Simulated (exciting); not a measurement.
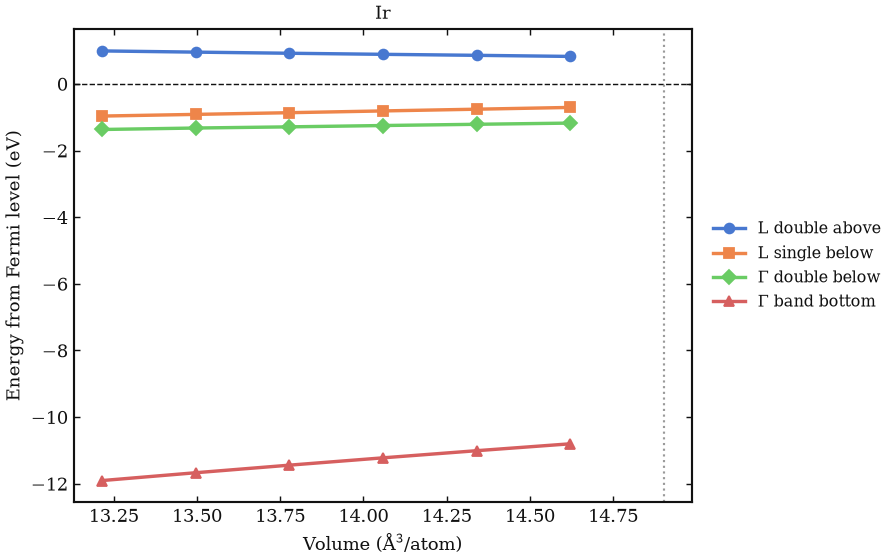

Levels at named k points against volume, from the Fermi level of each run. Each is named by its point, its degeneracy (spin aside) and its side of the Fermi level at the middle volume, where it is the nearest level on that side; the band bottom is the lowest valence level above the core-like shells. One run is left out (dotted line).

System: fcc Ir, space group Fm-3m (No. 225), 1 atom in the primitive cell. The cell is scaled at fixed shape and fractional positions; at the middle volume, cubic a = 3.831 Å. Method: PBE, all-electron LAPW+lo, shipped species files, valence relativity iora*, no spin polarisation, no spin-orbit coupling, 12×12×12 k mesh, Fermi-Dirac smearing of 0.05 eV (exciting sodium).

```csv
volume,L double above (eV),L single below (eV),Γ double below (eV),Γ band bottom (eV)
13.22 Å³/atom,0.99,−0.96,−1.37,−11.90
13.50 Å³/atom,0.95,−0.91,−1.32,−11.67
13.78 Å³/atom,0.92,−0.86,−1.29,−11.44
14.06 Å³/atom,0.89,−0.81,−1.25,−11.22
14.34 Å³/atom,0.86,−0.76,−1.21,−11.01
14.62 Å³/atom,0.83,−0.70,−1.18,−10.80
```

Estimate the levels at 14.90 Å³/atom.

Answer. Fits against the logarithm of the volume give +0.80 eV for L double above, −0.66 eV for L single below, −1.14 eV for Γ double below and −10.59 eV for Γ band bottom. The run gives +0.80, −0.65, −1.14 and −10.60 eV; the largest miss is 0.01 eV.

How does the occupied bandwidth scale with volume?

Answer. The Fermi level lies 11.90 eV above the band bottom at the smallest volume and 10.60 eV at the largest, a power law of about V^−0.97.

Spin-orbit coupling is left out, which matters for Ir. The Fermi level is that of this mesh and smearing.

Wall times: PBE equation of state (6 runs), 31 to 37 s each; PBE band structure, 34 s. They ran on one thread of Arm Neoverse V2. Launch command: `OMP_NUM_THREADS=1 exciting_smp`. Each time covers all that its run computed. The hosts were shared, so the times are rough.
